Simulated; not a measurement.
**ZnCu: a line through a two-coordinate scan**

How does the energy of ZnCu (Pm-3m, No. 221; 2 atoms in the cell) vary with volume per atom, at length along [111] over the lengths across it = 0.551?

Program: an electronic-structure code. Level of theory: DFT PBE, scalar-relativistic, plane waves, PAW. These are calculated values, not measurements.

24 further runs of the same task are left out: 1 that didn't finish, 23 set aside as unsound or not needed.

## Step 1: The system as given

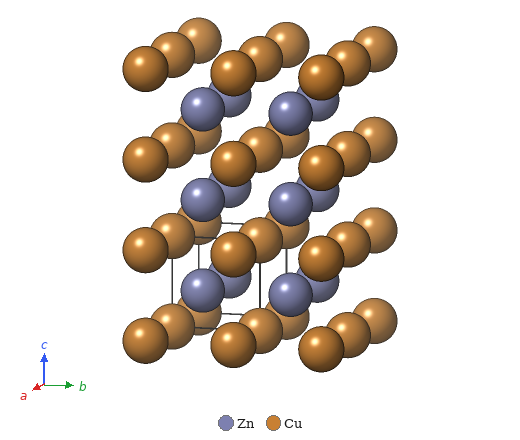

Start, viewed slightly off an axis; zinc blue, copper orange. 2×2×3 cells are drawn. Atoms on the faces are drawn again on the opposite ones.

As a file:

```
CELL_PARAMETERS angstrom
2.96263 0.00000 0.00000
0.00000 2.96263 0.00000
0.00000 0.00000 2.96263
ATOMIC_POSITIONS crystal
Zn 0.50000 0.50000 0.50000
Cu 0.00000 0.00000 0.00000
```

It is the result of an earlier relaxation at this level (volume 13.00 Å³/atom; gap on the mesh: none (metal)).

## Step 2: The scan

The energy is mapped over volume and the cell's shape.

The axes are (1) volume per atom: 7 values from 10.92 to 15.08 Å³; (2) length along [111] over the lengths across it, relative to the cubic cell: 9 values from 0.452 to 2.211.

Nothing else is relaxed (symmetry fixes all fractional coordinates). Energies count from the relaxed crystal. Points are written as (first, second).

## Step 3: Point (10.92 Å³, 0.551)

input.yaml reads:

```yaml
crystal:
  lattice:
    - [2.8990560583, -0.5095930402, -0.5095930402]
    - [-0.5095930402, 2.8990560583, -0.5095930402]
    - [-0.5095930402, -0.5095930402, 2.8990560583]
  atoms:
    - { symbol: Zn, position: [0.5, 0.5, 0.5] }
    - { symbol: Cu, position: [0.0, 0.0, 0.0] }
basis:
  ecutwfc: 520.0
kpoints:
  mp_grid: { grid: [16, 16, 16] }
hamiltonian:
  xc: pbe
scf:
  occupations: { method: gaussian, width: 0.15 }
output:
  forces: true
  stress: true
  eigenvalues: true
```

On the command line:

```console
$ dft run input.yaml --threads 1 --pin off --max-ram 2048MiB --backend cpu --events-out ev --progress --plain --runs-dir out
```

The program printed:

```text
Warning: RAYON_NUM_THREADS=1 ignored (pool sized by the plan → 1); use --threads N
Engine: dft, aarch64-unknown-linux-gnu
Pseudopotentials: kind: paw
Pseudopotential: Zn, paw, valence charge 12, recommended cutoff 420 eV (normal), Zn.paw
Pseudopotential: Cu, paw, valence charge 19, recommended cutoff 420 eV (normal), Cu.paw
Functional definition: PBE
  parameter kappa = 0.804
  parameter beta = 0.06672455060314922
  exchange = pbe_x(kappa = kappa, mu = beta*pi^2/3)
  correlation = pbe_c(beta = beta)
Crystal: 2 atoms, lattice volume = 21.842 Å³
Basis set: ecut = 520 eV, 599 PW (Γ), exchange–correlation on 48×48×48 points (8 copies of the dense FFT grid, shifted against one another)
Bands: 20, of which v1, the nominal top of the filled ones, is band 16 counted from 1 (15 counted from 0)
Symmetry: 12 space group operations
Space group: R-3m (ITA 166), of the structure as read, at distance tolerance 2.8e-5 Å
k-points: 417 of 4096
Non-local potential: Zn, projectors of the file, l = 0: 2, l = 1: 2, l = 2: 3, l = 3: 1
Non-local potential: Cu, projectors of the file, l = 0: 3, l = 1: 2, l = 2: 3, l = 3: 1
PAW form: soft (Blöchl's): semilocal exchange-correlation on the pseudo side does not see the compensation charge
PAW one-centre angular grid: Zn, 590 points (default); XC on 64 Gauss nodes
PAW one-centre angular grid: Cu, 590 points (default); XC on 64 Gauss nodes
Initial density: superposition of atomic densities (neutral atoms: chi_scale 0, normalization atom), corrected by the library's trained network
Initial wavefunctions: pseudopotential atomic-orbital guess
Functional: x = pbe(κ = 0.804, μ = 0.2195149727645171), c = pbe(β = 0.06672455060314922)
SCF iter   1: F=—  HF=-9932.392303 eV  |F-HF|=—  |Δ(HF+E_count)|=         —  Δρ=3.81e-2  dr2=1.56e-1  ethr=1.77e-3  ⟨swp⟩=5.6  Hψ=43477  notcnv=0
preconditioner: auto → Kerker (q_TF=auto, 2.892 Å⁻¹)  [metal: Δε(μ)=0.008 eV  Ē_g=15.028 eV  σ=0.150 eV  W_gap=0.03  n_scr=12 (ndim 8)  ℏωp=38.1 eV  f_vac=0.000  D(μ)=0.51/eV (n_scr^D=0)]
SCF iter   2: F=—  HF=-9932.374209 eV  |F-HF|=—  |Δ(HF+E_count)|=   1.81e-2  Δρ=8.24e-3  dr2=6.56e-3  ethr=5.03e-4  ⟨swp⟩=2.4  Hψ=19595  notcnv=0  defer=179
SCF iter   3: F=—  HF=-9932.365836 eV  |F-HF|=—  |Δ(HF+E_count)|=   8.37e-3  Δρ=1.06e-2  dr2=1.48e-2  ethr=2.12e-5  ⟨swp⟩=2.4  Hψ=17105  notcnv=0  defer=179
SCF iter   4: F=—  HF=-9932.366425 eV  |F-HF|=—  |Δ(HF+E_count)|=   5.89e-4  Δρ=6.57e-3  dr2=5.64e-3  ethr=2.12e-5  ⟨swp⟩=2.0  Hψ=14570  notcnv=0  defer=179
SCF iter   5: F=—  HF=-9932.363210 eV  |F-HF|=—  |Δ(HF+E_count)|=   3.21e-3  Δρ=1.79e-3  dr2=5.38e-4  ethr=1.82e-5  ⟨swp⟩=2.0  Hψ=14809  notcnv=0  defer=178
SCF iter   6: F=—  HF=-9932.363280 eV  |F-HF|=—  |Δ(HF+E_count)|=   6.97e-5  Δρ=4.49e-4  dr2=3.51e-5  ethr=1.74e-6  ⟨swp⟩=2.0  Hψ=13269  notcnv=0  defer=178
SCF iter   7: F=—  HF=-9932.363283 eV  |F-HF|=—  |Δ(HF+E_count)|=   3.43e-6  Δρ=1.22e-4  dr2=2.85e-6  ethr=1.13e-7  ⟨swp⟩=2.1  Hψ=13781  notcnv=0  defer=178
SCF iter   8: F=—  HF=-9932.363284 eV  |F-HF|=—  |Δ(HF+E_count)|=   4.08e-7  Δρ=5.70e-5  dr2=4.02e-7  ethr=9.18e-9  ⟨swp⟩=2.1  Hψ=13352  notcnv=0  defer=178
SCF iter   9: F=-9932.363284 eV  HF=-9932.363284 eV  |F-HF|=4.53e-9  |Δ(HF+E_count)|=   4.07e-8  Δρ=7.44e-6  dr2=8.47e-9  ethr=3.23e-10  ⟨swp⟩=8.8  Hψ=47028  notcnv=0
SCF 1 converged in 9 iterations: F = -9932.363284 eV  dr2 = 8.47e-9
SCF converged after 9 iterations
Free energy (F): -9932.363284 eV
Harris-Foulkes:  -9932.363284 eV  (|F-HF|=4.53e-9)
Internal energy: -9932.357540 eV  (E = F + TS)
E sigma→0 (E₀):  -9932.360412 eV
Entropy (-TS):   -0.005743 eV (-2.872 meV/atom)
Fermi energy:    17.974119 eV
--- Per-component energies (eV) ---
  E_band       = -259.796488
  E_kinetic    = 444.968342
  E_local      = -6082.785295  (includes V_loc(G=0)·N_el)
  E_nonlocal   = 1034.750238
  E_hartree    = 2695.490602
  E_xc         = -231.912119
  E_vxc        = -174.194040  (∫ρ·V_xc dr)
  E_paw        = -3505.183612  (= ΣΔE_a)
  E_vpaw       = -873.514392  (= ΣTr[D̂ρ^β])
  E_aug_tail   = 0.000133  (compensation charges beyond the density's cutoff)
  E_ewald      = -4287.685830
  E_smearing   = -0.005743  (= −TS)
  E_closure    = 0.000000  (closes the sum)
  Σ components = -9932.363284   (vs F -9932.363284, Δ=0.00e0)
--- Forces (eV/Å), atoms counted from 1 ---
  atom   1  Zn     0.00000000    -0.00000000     0.00000000
  atom   2  Cu     0.00000000    -0.00000000     0.00000000
  max |Σ_I F_I| component: 6.84e-30 eV/Å
--- Stress (GPa, compression-positive) ---
      208.191862     199.792021     199.792021
      199.792021     208.191862     199.792021
      199.792021     199.792021     208.191862
  P = ⅓ Tr σ = 208.1919 GPa (2081.919 kbar)
--- Band table (eV; the first three rows and the last of 417) ---
  k-point 0: bands = ["-96.4912", "-54.7882", "-53.5505", "-53.5505", "5.4726", "6.7693", "6.9474", "6.9474", "9.2768", "9.2768", "13.8936", "13.8936", "14.7482", "14.7482", "15.0386", "26.7278", "29.0047", "29.0047", "30.8145", "30.8145"]
  k-point 1: bands = ["-96.4914", "-54.7930", "-53.5508", "-53.5506", "5.5645", "6.8367", "6.9813", "6.9888", "9.2767", "9.2901", "13.8673", "13.8948", "14.6674", "14.6753", "14.9596", "26.2786", "28.3559", "28.8667", "30.4493", "30.6060"]
  k-point 2: bands = ["-96.4922", "-54.8067", "-53.5519", "-53.5508", "5.8315", "7.0224", "7.1003", "7.1109", "9.2767", "9.3286", "13.7863", "13.8947", "14.4311", "14.4711", "14.7349", "24.7817", "27.6567", "28.5196", "29.8893", "30.1419"]
  k-point 416: bands = ["-96.4963", "-54.9147", "-53.5628", "-53.5628", "8.1578", "8.1578", "8.4187", "9.5966", "9.5966", "11.3637", "11.3637", "12.0366", "13.9320", "13.9320", "18.8251", "20.2287", "20.9771", "20.9771", "21.5780", "21.5780"]
```

Wall time 15 s (1 thread of Arm Neoverse V1, shared host); peak memory 0.48 GiB.

On the map this point reads 6014 meV/atom.

## Step 4: Variant: hubbard.sites [{species: Cu, l: d, u_eff: 5.0}], hubbard.double_counting amf

input.yaml, as its differences from that of step 3:

```diff
@@ -14,2 +14,3 @@
   xc: pbe
+  hubbard: { sites: [{ species: Cu, l: d, u_eff: 5.0 }], double_counting: amf }
 scf:
@@ -18,3 +19,3 @@
   forces: true
+  eigenvalues: true
   stress: true
-  eigenvalues: true
```

On the command line:

```console
$ dft run input.yaml --threads 1 --pin off --max-ram 2048MiB --backend cpu --events-out ev --progress --plain --runs-dir out
```

The program printed:

```text
Warning: RAYON_NUM_THREADS=1 ignored (pool sized by the plan → 1); use --threads N
Zn: projections on atomic orbitals take those of the free atom [Ar] 3d10 4s2, of charge +0.00 (hamiltonian.pseudopotentials.projection_atoms); the dataset's partial waves leave at most 6.8e-7 of an orbital's norm unspanned inside its sphere
Cu: projections on atomic orbitals take those of the free atom [Ne] 3s2 3p6 3d10 4s1, of charge +0.00 (hamiltonian.pseudopotentials.projection_atoms); the dataset's partial waves leave at most 2.0e-6 of an orbital's norm unspanned inside its sphere
Engine: dft, aarch64-unknown-linux-gnu
Pseudopotentials: kind: paw
Pseudopotential: Zn, paw, valence charge 12, recommended cutoff 420 eV (normal), Zn.paw
Pseudopotential: Cu, paw, valence charge 19, recommended cutoff 420 eV (normal), Cu.paw
Functional definition: PBE
  parameter kappa = 0.804
  parameter beta = 0.06672455060314922
  exchange = pbe_x(kappa = kappa, mu = beta*pi^2/3)
  correlation = pbe_c(beta = beta)
Crystal: 2 atoms, lattice volume = 21.842 Å³
Basis set: ecut = 520 eV, 599 PW (Γ), exchange–correlation on 48×48×48 points (8 copies of the dense FFT grid, shifted against one another)
Bands: 20, of which v1, the nominal top of the filled ones, is band 16 counted from 1 (15 counted from 0)
Symmetry: 12 space group operations
Space group: R-3m (ITA 166), of the structure as read, at distance tolerance 2.8e-5 Å
k-points: 417 of 4096
Non-local potential: Zn, projectors of the file, l = 0: 2, l = 1: 2, l = 2: 3, l = 3: 1
Non-local potential: Cu, projectors of the file, l = 0: 3, l = 1: 2, l = 2: 3, l = 3: 1
PAW form: soft (Blöchl's): semilocal exchange-correlation on the pseudo side does not see the compensation charge
PAW one-centre angular grid: Zn, 590 points (default); XC on 64 Gauss nodes
PAW one-centre angular grid: Cu, 590 points (default); XC on 64 Gauss nodes
Initial density: superposition of atomic densities (chi_scale 0.1, normalization cell, long waves kept (reshape's long-wave potential 0.00 eV rms))
Initial wavefunctions: pseudopotential atomic-orbital guess
Functional: x = pbe(κ = 0.804, μ = 0.2195149727645171), c = pbe(β = 0.06672455060314922)
SCF iter   1: F=—  HF=-9933.097398 eV  |F-HF|=—  |Δ(HF+E_count)|=         —  Δρ=1.50e-1  dr2=3.51e0  ethr=3.10e-3  ⟨swp⟩=5.5  Hψ=42004  notcnv=0
preconditioner: auto → Kerker (q_TF=auto, 2.892 Å⁻¹)  [metal: Δε(μ)=0.036 eV  Ē_g=14.240 eV  σ=0.150 eV  W_gap=0.13  n_scr=12 (ndim 8)  ℏωp=38.1 eV  f_vac=0.000  D(μ)=0.53/eV (n_scr^D=0)]
SCF iter   2: F=—  HF=-9932.668860 eV  |F-HF|=—  |Δ(HF+E_count)|=   4.29e-1  Δρ=6.68e-2  dr2=3.37e-1  ethr=3.10e-3  ⟨swp⟩=3.4  Hψ=21869  notcnv=0  defer=167
SCF iter   3: F=—  HF=-9932.381688 eV  |F-HF|=—  |Δ(HF+E_count)|=   2.87e-1  Δρ=3.12e-2  dr2=2.04e-1  ethr=1.09e-3  ⟨swp⟩=3.2  Hψ=21208  notcnv=0  defer=180
SCF iter   4: F=—  HF=-9932.345336 eV  |F-HF|=—  |Δ(HF+E_count)|=   3.64e-2  Δρ=1.04e-2  dr2=1.38e-2  ethr=6.59e-4  ⟨swp⟩=2.9  Hψ=17286  notcnv=0  defer=176
SCF iter   5: F=—  HF=-9932.365291 eV  |F-HF|=—  |Δ(HF+E_count)|=   2.00e-2  Δρ=5.78e-3  dr2=4.24e-3  ethr=4.44e-5  ⟨swp⟩=2.3  Hψ=15617  notcnv=0  defer=176
SCF iter   6: F=—  HF=-9932.363951 eV  |F-HF|=—  |Δ(HF+E_count)|=   1.34e-3  Δρ=3.34e-3  dr2=1.35e-3  ethr=1.37e-5  ⟨swp⟩=2.2  Hψ=15129  notcnv=0  defer=176
SCF iter   7: F=—  HF=-9932.363696 eV  |F-HF|=—  |Δ(HF+E_count)|=   2.55e-4  Δρ=6.98e-4  dr2=6.56e-5  ethr=4.37e-6  ⟨swp⟩=2.1  Hψ=12277  notcnv=0  defer=176
SCF iter   8: F=—  HF=-9932.363722 eV  |F-HF|=—  |Δ(HF+E_count)|=   2.69e-5  Δρ=2.97e-4  dr2=1.17e-5  ethr=2.12e-7  ⟨swp⟩=2.3  Hψ=14183  notcnv=0  defer=176
SCF iter   9: F=-9932.363721 eV  HF=-9932.363721 eV  |F-HF|=4.09e-9  |Δ(HF+E_count)|=   1.07e-6  Δρ=2.44e-5  dr2=6.29e-8  ethr=3.23e-10  ⟨swp⟩=8.8  Hψ=55486  notcnv=0
SCF 1 converged in 9 iterations: F = -9932.363721 eV  dr2 = 6.29e-8
SCF converged after 9 iterations
Free energy (F): -9932.363721 eV
Harris-Foulkes:  -9932.363721 eV  (|F-HF|=4.09e-9)
Internal energy: -9932.357977 eV  (E = F + TS)
E sigma→0 (E₀):  -9932.360849 eV
Entropy (-TS):   -0.005745 eV (-2.872 meV/atom)
Fermi energy:    17.974650 eV
--- Per-component energies (eV) ---
  E_band       = -259.812949
  E_kinetic    = 444.968870
  E_local      = -6082.766420  (includes V_loc(G=0)·N_el)
  E_nonlocal   = 1034.741731
  E_hartree    = 2695.473820
  E_xc         = -231.913203
  E_vxc        = -174.195320  (∫ρ·V_xc dr)
  E_hubbard    = -0.000447  (on-site DFT+U / exact-exchange correction)
  E_vhub       = -0.000893  (the Hubbard potential's part of the band-sum identity)
  E_paw        = -3505.176632  (= ΣΔE_a)
  E_vpaw       = -873.502031  (= ΣTr[D̂ρ^β])
  E_aug_tail   = 0.000133  (compensation charges beyond the density's cutoff)
  E_ewald      = -4287.685830
  E_smearing   = -0.005745  (= −TS)
  E_closure    = -0.000000  (closes the sum)
  Σ components = -9932.363721   (vs F -9932.363721, Δ=0.00e0)
DFT+U double counting: amf (around mean field; hamiltonian.hubbard.double_counting)
--- Forces (eV/Å), atoms counted from 1 ---
  atom   1  Zn     0.00000000    -0.00000000    -0.00000000
  atom   2  Cu     0.00000000    -0.00000000     0.00000000
  max |Σ_I F_I| component: 3.68e-30 eV/Å
--- Stress (GPa, compression-positive) ---
      208.201057     199.805875     199.805875
      199.805875     208.201057     199.805875
      199.805875     199.805875     208.201057
  P = ⅓ Tr σ = 208.2011 GPa (2082.011 kbar)
--- Band table (eV; the first three rows and the last of 417) ---
  k-point 0: bands = ["-96.4921", "-54.7898", "-53.5510", "-53.5510", "5.4815", "6.7721", "6.9449", "6.9449", "9.2761", "9.2761", "13.8829", "13.8829", "14.7397", "14.7397", "15.0674", "26.7277", "29.0048", "29.0048", "30.8145", "30.8145"]
  k-point 1: bands = ["-96.4923", "-54.7946", "-53.5514", "-53.5511", "5.5735", "6.8393", "6.9788", "6.9864", "9.2760", "9.2895", "13.8566", "13.8840", "14.6588", "14.6666", "14.9884", "26.2785", "28.3559", "28.8668", "30.4493", "30.6060"]
  k-point 2: bands = ["-96.4931", "-54.8083", "-53.5524", "-53.5514", "5.8405", "7.0233", "7.0991", "7.1085", "9.2761", "9.3279", "13.7760", "13.8842", "14.4231", "14.4619", "14.7632", "24.7817", "27.6566", "28.5197", "29.8892", "30.1419"]
  k-point 416: bands = ["-96.4972", "-54.9164", "-53.5634", "-53.5634", "8.1577", "8.1577", "8.4185", "9.5964", "9.5964", "11.3522", "11.3522", "12.0764", "13.9218", "13.9218", "18.8252", "20.2296", "20.9771", "20.9771", "21.5775", "21.5775"]
Occupation matrices written to <dir>
```

Wall time 24 s (1 thread of Arm Neoverse V1, shared host); peak memory 0.56 GiB.

```
    run     ending                                        energy change  pressure (GPa)  gap (eV)  force (eV/Å)  cycles  time
 step 3  converged                                                    0           208.2      0.00          0.00       9  15 s
variant  converged  -0.2 meV/atom (U changed: no physical gain or loss)           208.2      0.00          0.00       9  24 s
```

Changing the Hubbard U leaves the energy as it was (-0.2 meV/atom). Cost: 24 s against 15 s.

## Step 5: The run at (11.62 Å³, 0.551)

input.yaml, as its differences from that of step 3:

```diff
@@ -2,5 +2,5 @@
   lattice:
-    - [2.8990560583, -0.5095930402, -0.5095930402]
-    - [-0.5095930402, 2.8990560583, -0.5095930402]
-    - [-0.5095930402, -0.5095930402, 2.8990560583]
+    - [2.9592083854, -0.5201665533, -0.5201665533]
+    - [-0.5201665533, 2.9592083854, -0.5201665533]
+    - [-0.5201665533, -0.5201665533, 2.9592083854]
   atoms:
```

On the command line:

```console
$ dft run input.yaml --threads 1 --pin off --max-ram 2048MiB --backend cpu --events-out ev --progress --plain --runs-dir out
```

The program printed:

```text
Warning: RAYON_NUM_THREADS=1 ignored (pool sized by the plan → 1); use --threads N
Engine: dft, aarch64-unknown-linux-gnu
Pseudopotentials: kind: paw
Pseudopotential: Zn, paw, valence charge 12, recommended cutoff 420 eV (normal), Zn.paw
Pseudopotential: Cu, paw, valence charge 19, recommended cutoff 420 eV (normal), Cu.paw
Functional definition: PBE
  parameter kappa = 0.804
  parameter beta = 0.06672455060314922
  exchange = pbe_x(kappa = kappa, mu = beta*pi^2/3)
  correlation = pbe_c(beta = beta)
Crystal: 2 atoms, lattice volume = 23.230 Å³
Basis set: ecut = 520 eV, 623 PW (Γ), exchange–correlation on 48×48×48 points (8 copies of the dense FFT grid, shifted against one another)
Bands: 20, of which v1, the nominal top of the filled ones, is band 16 counted from 1 (15 counted from 0)
Symmetry: 12 space group operations
Space group: R-3m (ITA 166), of the structure as read, at distance tolerance 2.9e-5 Å
k-points: 417 of 4096
Non-local potential: Zn, projectors of the file, l = 0: 2, l = 1: 2, l = 2: 3, l = 3: 1
Non-local potential: Cu, projectors of the file, l = 0: 3, l = 1: 2, l = 2: 3, l = 3: 1
PAW form: soft (Blöchl's): semilocal exchange-correlation on the pseudo side does not see the compensation charge
PAW one-centre angular grid: Zn, 590 points (default); XC on 64 Gauss nodes
PAW one-centre angular grid: Cu, 590 points (default); XC on 64 Gauss nodes
Initial density: superposition of atomic densities (neutral atoms: chi_scale 0, normalization atom), corrected by the library's trained network
Initial wavefunctions: pseudopotential atomic-orbital guess
Functional: x = pbe(κ = 0.804, μ = 0.2195149727645171), c = pbe(β = 0.06672455060314922)
SCF iter   1: F=—  HF=-9934.019585 eV  |F-HF|=—  |Δ(HF+E_count)|=         —  Δρ=3.20e-2  dr2=1.21e-1  ethr=1.77e-3  ⟨swp⟩=5.3  Hψ=42424  notcnv=0
preconditioner: auto → Kerker (q_TF=auto, 2.863 Å⁻¹)  [metal: Δε(μ)=0.013 eV  Ē_g=14.424 eV  σ=0.150 eV  W_gap=0.05  n_scr=12 (ndim 8)  ℏωp=36.9 eV  f_vac=0.000  D(μ)=0.53/eV (n_scr^D=0)]
SCF iter   2: F=—  HF=-9934.005675 eV  |F-HF|=—  |Δ(HF+E_count)|=   1.39e-2  Δρ=7.88e-3  dr2=6.30e-3  ethr=3.90e-4  ⟨swp⟩=2.2  Hψ=19455  notcnv=0  defer=177
SCF iter   3: F=—  HF=-9933.998597 eV  |F-HF|=—  |Δ(HF+E_count)|=   7.08e-3  Δρ=8.85e-3  dr2=1.17e-2  ethr=2.03e-5  ⟨swp⟩=2.2  Hψ=16369  notcnv=0  defer=177
SCF iter   4: F=—  HF=-9933.998785 eV  |F-HF|=—  |Δ(HF+E_count)|=   1.88e-4  Δρ=5.47e-3  dr2=4.27e-3  ethr=2.03e-5  ⟨swp⟩=2.0  Hψ=13356  notcnv=0  defer=177
SCF iter   5: F=—  HF=-9933.996466 eV  |F-HF|=—  |Δ(HF+E_count)|=   2.32e-3  Δρ=1.51e-3  dr2=4.24e-4  ethr=1.38e-5  ⟨swp⟩=2.0  Hψ=14816  notcnv=0  defer=177
SCF iter   6: F=—  HF=-9933.996541 eV  |F-HF|=—  |Δ(HF+E_count)|=   7.58e-5  Δρ=4.09e-4  dr2=3.16e-5  ethr=1.37e-6  ⟨swp⟩=2.0  Hψ=13129  notcnv=0  defer=177
SCF iter   7: F=—  HF=-9933.996543 eV  |F-HF|=—  |Δ(HF+E_count)|=   1.79e-6  Δρ=8.47e-5  dr2=1.50e-6  ethr=1.02e-7  ⟨swp⟩=2.5  Hψ=14046  notcnv=0  defer=177
SCF iter   8: F=—  HF=-9933.996544 eV  |F-HF|=—  |Δ(HF+E_count)|=   6.59e-7  Δρ=5.89e-5  dr2=4.93e-7  ethr=4.83e-9  ⟨swp⟩=2.0  Hψ=13134  notcnv=0  defer=177
SCF iter   9: F=-9933.996544 eV  HF=-9933.996544 eV  |F-HF|=4.06e-9  |Δ(HF+E_count)|=   3.78e-8  Δρ=5.20e-6  dr2=2.80e-9  ethr=3.23e-10  ⟨swp⟩=6.6  Hψ=43430  notcnv=0
SCF 1 converged in 9 iterations: F = -9933.996544 eV  dr2 = 2.80e-9
SCF converged after 9 iterations
Free energy (F): -9933.996544 eV
Harris-Foulkes:  -9933.996544 eV  (|F-HF|=4.06e-9)
Internal energy: -9933.990505 eV  (E = F + TS)
E sigma→0 (E₀):  -9933.993524 eV
Entropy (-TS):   -0.006039 eV (-3.019 meV/atom)
Fermi energy:    16.559320 eV
--- Per-component energies (eV) ---
  E_band       = -293.507653
  E_kinetic    = 443.568811
  E_local      = -6221.346575  (includes V_loc(G=0)·N_el)
  E_nonlocal   = 1029.577041
  E_hartree    = 2748.616735
  E_xc         = -231.306749
  E_vxc        = -173.378034  (∫ρ·V_xc dr)
  E_paw        = -3502.570570  (= ΣΔE_a)
  E_vpaw       = -869.164025  (= ΣTr[D̂ρ^β])
  E_aug_tail   = 0.000120  (compensation charges beyond the density's cutoff)
  E_ewald      = -4200.529318
  E_smearing   = -0.006039  (= −TS)
  E_closure    = 0.000000  (closes the sum)
  Σ components = -9933.996544   (vs F -9933.996544, Δ=0.00e0)
--- Forces (eV/Å), atoms counted from 1 ---
  atom   1  Zn     0.00000000     0.00000000    -0.00000000
  atom   2  Cu     0.00000000    -0.00000000     0.00000000
  max |Σ_I F_I| component: 7.57e-29 eV/Å
--- Stress (GPa, compression-positive) ---
      170.329471     167.751774     167.751774
      167.751774     170.329471     167.751774
      167.751774     167.751774     170.329471
  P = ⅓ Tr σ = 170.3295 GPa (1703.295 kbar)
--- Band table (eV; the first three rows and the last of 417) ---
  k-point 0: bands = ["-97.5898", "-55.8064", "-54.6751", "-54.6751", "4.5459", "5.9957", "6.1056", "6.1056", "8.1844", "8.1844", "12.7455", "12.7455", "13.4486", "13.4486", "13.7229", "24.7260", "27.3337", "27.3337", "28.9159", "28.9159"]
  k-point 1: bands = ["-97.5901", "-55.8100", "-54.6753", "-54.6751", "4.6327", "6.0594", "6.1365", "6.1427", "8.1841", "8.1957", "12.7216", "12.7469", "13.3761", "13.3843", "13.6507", "24.3188", "26.7228", "27.2164", "28.5213", "28.7119"]
  k-point 2: bands = ["-97.5912", "-55.8202", "-54.6761", "-54.6753", "4.8858", "6.2024", "6.2518", "6.2776", "8.1836", "8.2285", "12.6467", "12.7465", "13.1650", "13.2060", "13.4460", "22.9870", "25.9525", "26.9043", "27.9611", "28.2855"]
  k-point 416: bands = ["-97.5985", "-55.9009", "-54.6840", "-54.6840", "7.1611", "7.1611", "7.3277", "8.4562", "8.4562", "10.4339", "10.4339", "10.9473", "12.8018", "12.8018", "17.1531", "18.5670", "19.6253", "19.6253", "20.1628", "20.1628"]
```

Run time: 16 s. Hardware: 1 thread of Arm Neoverse V1, shared host; peak memory 0.49 GiB.

That is 5198 meV/atom from the zero.

(Continued in part 2 of 2.)
